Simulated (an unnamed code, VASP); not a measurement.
# C (Diamond): VASP beside the unnamed code

Aim: how closely do two programs agree when they are given the same cell, functional and k mesh?

Method: plane waves, with VASP 6.6.1 beside it; relaxation of cell and atoms at PBEsol, in the unnamed code.

### Step 1. The starting structure

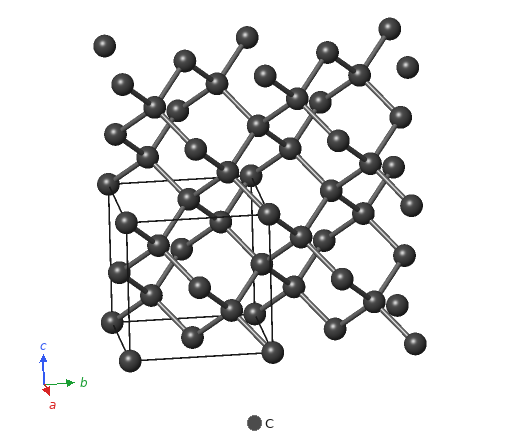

Start, viewed slightly off an axis; carbon dark grey. 1×2×2 cells are drawn. This picture shows the conventional cell, with its axes. Bonds to atoms that aren't drawn are left out. Some periodic images of atoms are drawn too.

As a file:

```cif
data_structure
_symmetry_space_group_name_H-M 'P 1'
_symmetry_Int_Tables_number 1
_cell_length_a 2.5221
_cell_length_b 2.5221
_cell_length_c 2.5221
_cell_angle_alpha 60.000
_cell_angle_beta 60.000
_cell_angle_gamma 60.000
_cell_volume 11.34
loop_
_atom_site_label
_atom_site_type_symbol
_atom_site_fract_x
_atom_site_fract_y
_atom_site_fract_z
_atom_site_occupancy
C1 C 0.75000 0.75000 0.75000 1
C2 C 0.50000 0.50000 0.50000 1
```

### Step 2. The unnamed code: relaxation of cell and atoms, PBEsol

The unnamed code runs on its default PAW (the set named soft_2) files.

The relaxed volume is the usual yardstick between codes: its relative difference is about their pressure difference at one cell divided by the bulk modulus.

Contents of input.yaml:

```yaml
crystal:
  lattice:
    - [0.0, 1.78337, 1.78337]
    - [1.78337, 0.0, 1.78337]
    - [1.78337, 1.78337, 0.0]
  atoms:
    - { symbol: C, position: [0.75, 0.75, 0.75] }
    - { symbol: C, position: [0.5, 0.5, 0.5] }
hamiltonian:
  xc: pbesol
  pseudopotentials: { kind: paw }
kpoints:
  mp_grid: { grid: [14, 14, 14] }
scf:
  occupations: { method: gaussian, width: 0.03 }
relax:
  f_tol: 0.01
  max_steps: 60
  cell: { stress_tol: 0.05 }
output:
  forces: true
  stress: true
```

On the command line:

```bash
> dft run input.yaml --threads 4 --pin off --max-ram 9216MiB --backend cpu --events-out ev --progress --plain --runs-dir out
```

Numbers of over 12 decimals in the logs are rounded to 6 here.

Log:

```text
Engine: dft, aarch64-unknown-linux-gnu
Pseudopotentials: kind: paw
Pseudopotential: C, paw, valence charge 4, recommended cutoff 420 eV (normal), C.paw
Functional definition: PBEsol
  exchange = pbesol_x
  correlation = pbesol_c
Crystal: 2 atoms, lattice volume = 11.344 Å³
Basis set: ecut = 420 eV, 229 PW (Γ), exchange–correlation on 36×36×36 points (8 copies of the dense FFT grid, shifted against one another)
Bands: 8, of which v1, the nominal top of the filled ones, is band 4 counted from 1 (3 counted from 0)
Symmetry: 48 space group operations
Space group: Fd-3m (ITA 227), of the structure as read, at distance tolerance 2.2e-5 Å
k-points: 104 of 2744
Non-local potential: C, projectors of the file, l = 0: 2, l = 1: 2, l = 2: 1
PAW form: soft (Blöchl's): semilocal exchange-correlation on the pseudo side does not see the compensation charge
PAW frozen core: C, regenerated for the run's functional, and the local potential with it (the file was generated under x = pbe(κ = 0.804, μ = 0.219515), c = pbe(β = 0.066725))
PAW one-centre angular grid: C, 110 points (default); XC on 64 Gauss nodes
Initial density: superposition of atomic densities (neutral atoms: chi_scale 0, normalization atom), corrected by the library's trained network
Initial wavefunctions: pseudopotential atomic-orbital guess
Functional: x = pbesol(κ = 0.804, μ = 0.123457), c = pbesol(β = 0.046)
SCF iter   1: F=—  HF=-493.334722 eV  |F-HF|=—  |Δ(HF+E_count)|=         —  Δρ=5.32e-3  dr2=2.63e-3  ethr=1.77e-3  ⟨swp⟩=4.8  Hψ=5368  notcnv=0
preconditioner: auto → none  [insulator: Δε(μ)=3.986 eV  Ē_g=19.580 eV  σ=0.030 eV  W_gap=1.00  n_scr=0 (ndim 8)  ℏωp=31.2 eV  f_vac=0.000  D(μ)=0.00/eV (n_scr^D=0)  ε∞_Penn≈3.5]
SCF iter   2: F=—  HF=-493.334088 eV  |F-HF|=—  |Δ(HF+E_count)|=   6.35e-4  Δρ=2.14e-3  dr2=4.24e-4  ethr=3.29e-5  ⟨swp⟩=1.2  Hψ=1703  notcnv=0
SCF iter   3: F=—  HF=-493.334013 eV  |F-HF|=—  |Δ(HF+E_count)|=   7.49e-5  Δρ=2.03e-4  dr2=2.18e-6  ethr=5.30e-6  ⟨swp⟩=2.0  Hψ=1248  notcnv=0
SCF iter   4: F=—  HF=-493.334014 eV  |F-HF|=—  |Δ(HF+E_count)|=   1.33e-6  Δρ=3.01e-5  dr2=6.39e-8  ethr=2.73e-8  ⟨swp⟩=2.0  Hψ=1248  notcnv=0
iter 5 did not close the SCF: its close was put off for the readings that it lacked (scf_convergence_deferred on its scf_iter line)
SCF iter   5: F=-493.334014 eV  HF=-493.334014 eV  |F-HF|=1.16e-10  |Δ(HF+E_count)|=   2.40e-8  Δρ=3.80e-6  dr2=5.55e-10  ethr=7.99e-10  ⟨swp⟩=2.0  Hψ=1250  notcnv=0
SCF iter   6: F=-493.334014 eV  HF=-493.334014 eV  |F-HF|=0.00e0  |Δ(HF+E_count)|=  6.38e-11  Δρ=3.71e-8  dr2=3.62e-14  ethr=6.94e-12  ⟨swp⟩=1.0  Hψ=2455  notcnv=0
SCF 1 converged in 6 iterations: F = -493.334014 eV  dr2 = 3.62e-14
  greatest PAW one-centre occupation: 0.641 electrons in one spin orbital (limit 2), on the C atom at site 1 (counted from 0), in its partial waves of l = 0
relax step   1: F+E_penalty+E_count = -493.33401428 eV  Δ(F+E_penalty+E_count) = +0.000e0 eV  max|allowed force component| = 4.626e-17 eV/Å  Δτ_max = 0.0000 Å  P = -4.807 GPa  Ω = 11.344 Å³  (6 SCF iters, dr2 threshold 1.00e-7 eV, accepted)
[...]
relax step   2: F+E_penalty+E_count = -493.33605602 eV  Δ(F+E_penalty+E_count) = -2.042e-3 eV  max|allowed force component| = 1.943e-16 eV/Å  Δτ_max = 0.0000 Å  P = -1.848 GPa  Ω = 11.269 Å³  energy of the carried Pulay correction = +4.880e-4 eV  (6 SCF iters, dr2 threshold 2.00e-7 eV, accepted)
[...]
relax step   3: F+E_penalty+E_count = -493.33662236 eV  Δ(F+E_penalty+E_count) = -5.663e-4 eV  max|allowed force component| = 2.533e-16 eV/Å  Δτ_max = 0.0000 Å  P = +0.025 GPa  Ω = 11.223 Å³  energy of the carried Pulay correction = +7.912e-4 eV  (6 SCF iters, dr2 threshold 2.00e-7 eV, accepted)
[...]
relax step   4: F+E_penalty+E_count = -493.33588287 eV  Δ(F+E_penalty+E_count) = +7.395e-4 eV  max|allowed force component| = 2.776e-16 eV/Å  Δτ_max = 0.0000 Å  P = -0.090 GPa  Ω = 11.223 Å³  stress off target by 8.99e-2 GPa  SCF on the basis re-selected at this cell (its energy is not comparable with the rows above)  (8 SCF iters)
[...]
relax step   5: F+E_penalty+E_count = -493.33589781 eV  Δ(F+E_penalty+E_count) = -1.494e-5 eV  max|allowed force component| = 2.440e-16 eV/Å  Δτ_max = 0.0000 Å  P = -0.000 GPa  Ω = 11.221 Å³  energy of the carried Pulay correction = +1.432e-5 eV  (7 SCF iters, accepted)
[...]
relax step   6: F+E_penalty+E_count = -493.33589781 eV  Δ(F+E_penalty+E_count) = -2.274e-13 eV  max|allowed force component| = 1.527e-16 eV/Å  Δτ_max = 0.0000 Å  P = -0.001 GPa  Ω = 11.221 Å³  stress off target by 9.99e-4 GPa  SCF on the basis re-selected at this cell (its energy is not comparable with the rows above)  (7 SCF iters)
basis re-selected at this cell: Δ(F+E_penalty+E_count) = -2.274e-13 eV, ΔP = -0.001 GPa vs the last step (what re-selecting the basis moved, of the pressure what is left beyond the Pulay correction that the steps carried, after the strain that the cell walked since its last selection, with what the two solves' SCF thresholds leave and, on support functions, any second-order correction that the steps lacked; it is no  [...]
SCF converged after 7 iterations
Free energy (F): -493.335898 eV
Harris-Foulkes:  -493.335898 eV  (|F-HF|=2.84e-13)
Internal energy: -493.335898 eV  (E = F + TS)
E sigma→0 (E₀):  -493.335898 eV
Fermi energy:    15.505026 eV
--- Per-component energies (eV) ---
  E_band       = 35.320078
  E_kinetic    = 184.675893
  E_local      = -120.849047  (includes V_loc(G=0)·N_el)
  E_nonlocal   = 53.509469
  E_hartree    = 26.157954
  E_xc         = -96.919094
  E_vxc        = -120.694613  (∫ρ·V_xc dr)
  E_paw        = -190.725298  (= ΣΔE_a)
  E_vpaw       = -13.637549  (= ΣTr[D̂ρ^β])
  E_aug_tail   = 0.000017  (compensation charges beyond the density's cutoff)
  E_ewald      = -349.227993
  E_core_change = 0.042201  (= ΣΔE_core)
  E_smearing   = -0.000000  (= −TS)
  E_closure    = -0.000000  (closes the sum)
  Σ components = -493.335898   (vs F -493.335898, Δ=0.00e0)
--- Forces (eV/Å), atoms counted from 1 ---
  atom   1  C      0.00000000     0.00000000     0.00000000
  atom   2  C     -0.00000000    -0.00000000    -0.00000000
  max |Σ_I F_I| component: 0.00e0 eV/Å
--- Stress (GPa, compression-positive) ---
       -0.000999       0.000000      -0.000000
        0.000000      -0.000999      -0.000000
        0.000000      -0.000000      -0.000999
  P = ⅓ Tr σ = -0.0010 GPa (-0.010 kbar)
--- Relaxed structure (4 steps of the walk, 4 accepted, 2 SCFs on fresh bases) ---
  F+E_penalty+E_count = -493.33589781 eV   max|allowed force component| = 1.527e-16 eV/Å   (the final SCF, on the basis selected at the relaxed cell)
  cell:  # Å, volume = 11.2207 Å³
    - [0, 1.776902, 1.776902]
    - [1.776902, 0, 1.776902]
    - [1.776902, 1.776902, 0]
  atoms:
    - { symbol: C, position: [0.750000, 0.750000, 0.750000] }
    - { symbol: C, position: [0.5, 0.5, 0.5] }
```

The job ended after 1.7 s (4 threads of Arm Neoverse V1, shared host; peak memory 0.26 GiB; 5.1 s of CPU time).

### Step 3. VASP: relaxation of cell and atoms, PBEsol

The same cell, functional, mesh and smearing now go to VASP, with its own data sets and cutoff.

Lines of VASP's logs that name or quote its potential files are left out.

Contents of INCAR:

```
SYSTEM = C
PREC = Accurate
ENCUT = 520
EDIFF = 1E-07
NELM = 100
ISMEAR = 0
SIGMA = 0.03
LREAL = .FALSE.
ALGO = Normal
GGA = PS
NBANDS = 10
LORBIT = 11
LWAVE = .FALSE.
LCHARG = .FALSE.
KPAR = 4
IBRION = 2
NSW = 50
ISIF = 3
EDIFFG = -0.002
```

Contents of POSCAR:

```
C
1.0
    0.0000000000      1.7833700000      1.7833700000
    1.7833700000      0.0000000000      1.7833700000
    1.7833700000      1.7833700000      0.0000000000
C
2
Direct
    0.7500000000      0.7500000000      0.7500000000
    0.5000000000      0.5000000000      0.5000000000
```

Contents of KPOINTS:

```
Automatic mesh
0
Gamma
14 14 14
0 0 0
```

PAW data sets: C (PBE family, release 64).

On the command line:

```bash
> mpirun -np 4 vasp_std
```

Log:

```text
[banner, memory and clock lines left out]
running    4 mpi-ranks, on    1 nodes
 distrk:  each k-point on    1 cores,    4 groups
 distr:  one band on    1 cores,    1 groups

 POSCAR found type information on POSCAR C
 POSCAR found :  1 types and       2 ions
|                                                                             |
|               ----> ADVICE to this user running VASP <----                  |
|                                                                             |
|     You enforced a specific xc type in the INCAR file but a different       |
|     [... a line on the potential file left out ...]
|     I HOPE YOU KNOW WHAT YOU ARE DOING!                                     |
|                                                                             |

 LDA part: xc-table for (Slater+PW92), standard interpolation
 POSCAR, INCAR and KPOINTS ok, starting setup
 FFT: planning ... GRIDC
 FFT: planning ... GRID_SOFT
 FFT: planning ... GRID
 WAVECAR not read
 entering main loop
       N       E                     dE             d eps       ncg     rms          rms(c)
DAV:   1    -0.168083279204E+01   -0.16808E+01   -0.48113E+03  2218   0.763E+02
DAV:   2    -0.195916181909E+02   -0.17911E+02   -0.17259E+02  2938   0.125E+02
DAV:   3    -0.199110570007E+02   -0.31944E+00   -0.31869E+00  2448   0.130E+01
DAV:   4    -0.199116985273E+02   -0.64153E-03   -0.64149E-03  2314   0.667E-01
DAV:   5    -0.199116992739E+02   -0.74660E-06   -0.74659E-06  2362   0.222E-02    0.559E+00
DAV:   6    -0.194198610254E+02    0.49184E+00   -0.27018E-01  2178   0.382E+00    0.330E+00
DAV:   7    -0.192483486384E+02    0.17151E+00   -0.32114E-01  2248   0.421E+00    0.690E-01
DAV:   8    -0.192488433793E+02   -0.49474E-03   -0.66900E-03  2192   0.695E-01    0.286E-02
DAV:   9    -0.192488591562E+02   -0.15777E-04   -0.15768E-05  2530   0.380E-02    0.205E-02
DAV:  10    -0.192488669049E+02   -0.77487E-05   -0.34202E-06  2182   0.177E-02    0.419E-03
DAV:  11    -0.192488667622E+02    0.14271E-06   -0.69651E-08  2568   0.248E-03    0.486E-04
DAV:  12    -0.192488667465E+02    0.15760E-07   -0.27390E-09  1118   0.569E-04
   1 F= -.19248867E+02 E0= -.19248867E+02  d E =-.192489E+02
 curvature:   0.00 expect dE= 0.000E+00 dE for cont linesearch  0.000E+00
 trial: gam= 0.00000 g(F)=  0.159E-47 g(S)=  0.512E-02 ort = 0.000E+00 (trialstep = 0.100E+01)
 search vector abs. value=  0.512E-02
 bond charge predicted
       N       E                     dE             d eps       ncg     rms          rms(c)
DAV:   1    -0.192499034211E+02   -0.10367E-02   -0.10329E-01  2236   0.285E+00    0.294E-01
DAV:   2    -0.192486565138E+02    0.12469E-02   -0.13077E-03  2246   0.306E-01    0.162E-01
DAV:   3    -0.192481581294E+02    0.49838E-03   -0.85979E-04  2218   0.214E-01    0.242E-02
DAV:   4    -0.192481578756E+02    0.25380E-06   -0.10291E-05  2224   0.308E-02    0.198E-02
DAV:   5    -0.192481569858E+02    0.88983E-06   -0.40388E-07  2192   0.701E-03    0.191E-03
DAV:   6    -0.192481571286E+02   -0.14281E-06   -0.10945E-08  1110   0.111E-03    0.832E-04
DAV:   7    -0.192481571085E+02    0.20126E-07   -0.13712E-09  1060   0.365E-04
   2 F= -.19248157E+02 E0= -.19248157E+02  d E =0.709638E-03
 trial-energy change:    0.000710  1 .order    0.000743   -0.005122    0.006608
 step:   0.4409(harm=  0.4367)  dis= 0.00000  next Energy=   -19.249999 (dE=-0.113E-02)
 bond charge predicted
       N       E                     dE             d eps       ncg     rms          rms(c)
DAV:   1    -0.192505531900E+02   -0.23961E-02   -0.32081E-02  2232   0.158E+00    0.164E-01
DAV:   2    -0.192501627456E+02    0.39044E-03   -0.40325E-04  2238   0.169E-01    0.902E-02
DAV:   3    -0.192500049007E+02    0.15784E-03   -0.26765E-04  2216   0.119E-01    0.132E-02
DAV:   4    -0.192500044899E+02    0.41085E-06   -0.32875E-06  2224   0.173E-02    0.108E-02
DAV:   5    -0.192500034723E+02    0.10176E-05   -0.12606E-07  2158   0.390E-03    0.112E-03
DAV:   6    -0.192500033718E+02    0.10053E-06   -0.36002E-09  1072   0.648E-04    0.474E-04
DAV:   7    -0.192500033783E+02   -0.65311E-08   -0.42496E-10  1050   0.202E-04
   3 F= -.19250003E+02 E0= -.19250003E+02  d E =-.113663E-02
 curvature:  -0.22 expect dE=-0.120E-08 dE for cont linesearch -0.120E-08
 trial: gam=-0.00104 g(F)=  0.242E-47 g(S)=  0.552E-08 ort = 0.532E-05 (trialstep = 0.888E+00)
 search vector abs. value=  0.100E-09
 reached required accuracy - stopping structural energy minimisation
```

Hardware: 4 MPI ranks of Intel Xeon 6975P-C (Granite Rapids), shared host.

Parts of OUTCAR (step 3):

```text
ion  position               nearest neighbor table
   1  0.750  0.750  0.750-   2 1.54   2 1.54   2 1.54   2 1.54
   2  0.500  0.500  0.500-   1 1.54   1 1.54   1 1.54   1 1.54

  LATTYP: Found a face centered cubic cell.
 ALAT       =     3.5667400000

 Subroutine GETGRP returns: Found 48 space group operations
 (whereof 24 operations were pure point group operations)

The static configuration has the point symmetry T_d .
 The point group associated with its full space group is O_h .

 Found    104 irreducible k-points:

   k-points           NKPTS =    104   k-points in BZ     NKDIM =    104   number of bands    NBANDS=     10

   dimension x,y,z NGX =    20 NGY =   20 NGZ =   20
   dimension x,y,z NGXF=    40 NGYF=   40 NGZF=   40

   ENCUT  =  520.0 eV  38.22 Ry    6.18 a.u.   4.69  4.69  4.69*2*pi/ulx,y,z

   NELECT =       8.0000    total number of electrons

 k-points in reciprocal lattice and weights: Automatic mesh
   0.00000000  0.00000000  0.00000000       0.000
   0.07142857  0.00000000  0.00000000       0.003
   0.14285714  0.00000000  0.00000000       0.003
   0.21428571  0.00000000  0.00000000       0.003
   0.28571429  0.00000000  0.00000000       0.003
   0.35714286  0.00000000  0.00000000       0.003
   0.42857143  0.00000000  0.00000000       0.003
   0.50000000  0.00000000  0.00000000       0.001
   0.07142857  0.07142857  0.00000000       0.002
[...]
-0.28571429  0.42857143  0.21428571       0.009
  -0.28571429  0.50000000  0.21428571       0.004

 average (electrostatic) potential at core
       1 -45.3589       2 -45.3589

 E-fermi :  10.0089

 k-point     1 :       0.0000    0.0000    0.0000
  band No.  band energies     occupation
      1     -11.8038      2.00000
      2       9.8328      2.00000
      3       9.8328      2.00000
      4       9.8328      2.00000
      5      15.3953      0.00000
      6      15.3953      0.00000
      7      15.3953      0.00000
      8      23.3956      0.00000
      9      28.8999      0.00000
    ...

 k-point     2 :       0.0714    0.0000    0.0000
  band No.  band energies     occupation
      1     -11.6613      2.00000
      2       8.8857      2.00000
      3       9.5849      2.00000
      4       9.5849      2.00000
      5      15.7189      0.00000
      6      15.7189      0.00000
      7      15.9636      0.00000
      8      23.5050      0.00000
      9      29.1454      0.00000
    ...

 k-point     3 :       0.1429    0.0000    0.0000
  band No.  band energies     occupation
      1     -11.2348      2.00000
      2       6.8187      2.00000
      3       9.0100      2.00000
      4       9.0100      2.00000
      5      16.4747      0.00000
      6      16.4747      0.00000
      7      16.9469      0.00000
      8      23.8217      0.00000
      9      29.7181      0.00000
    ...

  Total       -0.0002761     -0.0002761     -0.0002761     -0.0000000     -0.0000000      0.0000000
  in kB       -0.0393266     -0.0393266     -0.0393266     -0.0000000     -0.0000000      0.0000000
  external PRESSURE =      -0.0393266 kB  Pullay stress =       0.0000000 kB

  energy-cutoff  :      520.00
  volume of cell :       11.25
      direct lattice vectors                 reciprocal lattice vectors
    -0.000000000  1.778324712  1.778324712    -0.281163500  0.281163500  0.281163500
     1.778324712 -0.000000000  1.778324712     0.281163500 -0.281163500  0.281163500
     1.778324712  1.778324712 -0.000000000     0.281163500  0.281163500 -0.281163500

 POSITION                                       TOTAL-FORCE (eV/Angst)
 -----------------------------------------------------------------------------------
      2.66749      2.66749      2.66749         0.000000      0.000000      0.000000
      1.77832      1.77832      1.77832        -0.000000     -0.000000     -0.000000
 -----------------------------------------------------------------------------------
    total drift:                                0.000000     -0.000000      0.000000

  FREE ENERGIE OF THE ION-ELECTRON SYSTEM (eV)
  ---------------------------------------------------
  free  energy   TOTEN  =       -19.2500033783 eV

  energy  without entropy=      -19.2500033783  energy(sigma->0) =      -19.25000338

 reached required accuracy - stopping structural energy minimisation

 total charge
# of ion       s       p       d       tot
------------------------------------------
    1        0.825   1.751   0.000   2.576
    2        0.825   1.751   0.000   2.576
--------------------------------------------------
tot          1.650   3.503   0.000   5.153

[... 3 further parts left out ...]
```

### Step 4. Comparison

Known differences besides the PAW data sets themselves: both relaxations stop at a tolerance, which leaves soft axes loose, and VASP keeps its plane-wave basis; the cutoff is 420 eV in the unnamed code and 520 eV in VASP; the unnamed code makes its cores anew for this functional, VASP keeps those of its PBE data sets; VASP leaves aspherical gradient terms in its spheres out (LASPH is not set), the unnamed code keeps them; the unnamed code adds a Pulay correction to the stress that steers its cell, VASP none. Total energies have different zeros and are not compared.

Compared:

| quantity | unnamed code | VASP | difference |
| --- | --- | --- | --- |
| volume (Å³) | 11.22 | 11.25 | -0.24 % |
| edge a after relaxation, in the typed setting (Å) | 2.513 | 2.515 | -0.08 % |

The walks stopped with 0.00 GPa left in the unnamed code and 0.00 GPa in VASP; each walk ends within a tolerance, so the volume difference is uncertain by about these residues over the bulk modulus, most in soft cells.

### Step 5. What came out

- difference in volume (relaxation of cell and atoms, PBEsol): -0.24 %

**Reading.** The difference in volume is -0.24 % (relaxation of cell and atoms, PBEsol), within the 1.2 % picked in this series as the mark of a large difference, as far as the stopping tolerances let one tell. How closely two codes agree says nothing of how well the functional describes the real material.

[Lines on the potential files, build, host, timing and source positions are cut from VASP's logs without a mark.]

[Logs are printed without paths, hosts, clocks, repeated set-up lines and the standing remarks that a program may print on its own settings, such as how far it seeks lower states.]

[Hosts, paths, dates, database ids (printed as entryN), source tags and the programs' standing remarks are cut or masked in the printed files.]
